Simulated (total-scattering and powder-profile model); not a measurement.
# Sc₂CCl₂: the same G(r) from short and from long data

Sc₂CCl₂ (space group P3̄m1, No. 164), a = 3.444 Å and c = 10.071 Å (computed by DFT). G(r) was computed from the structure for X-rays, with the data cut at Q = 8 and 24 Å⁻¹.

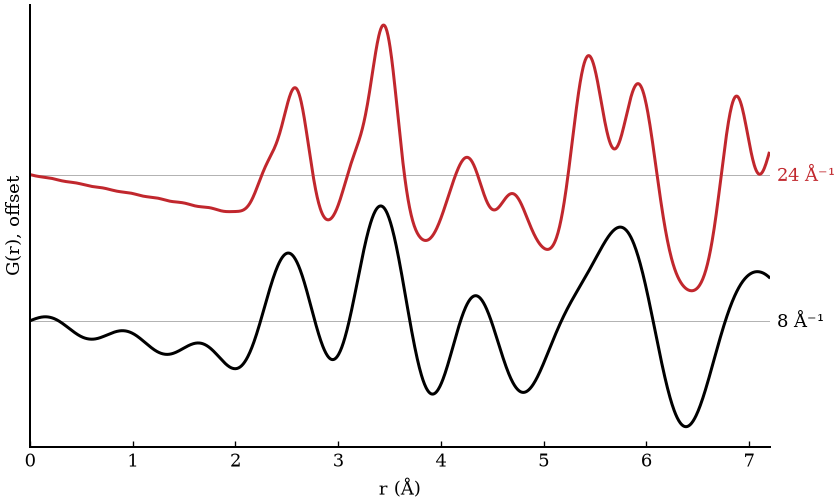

Two distances can be told apart only if they differ by about π/Q_max, which is 0.39 Å at 8 Å⁻¹ and 0.13 Å at 24 Å⁻¹. Thermal motion sets another limit: the pairs at the first distance alone give a peak about 0.28 Å wide, however far the data go. The cut also leaves ripples around every peak, with a period of about 2π/Q_max, 0.79 Å in the lowest curve. They are no distances, though they look like small peaks. The structure is taken as given: this run doesn't tell whether it is the form that the compound takes at room conditions.
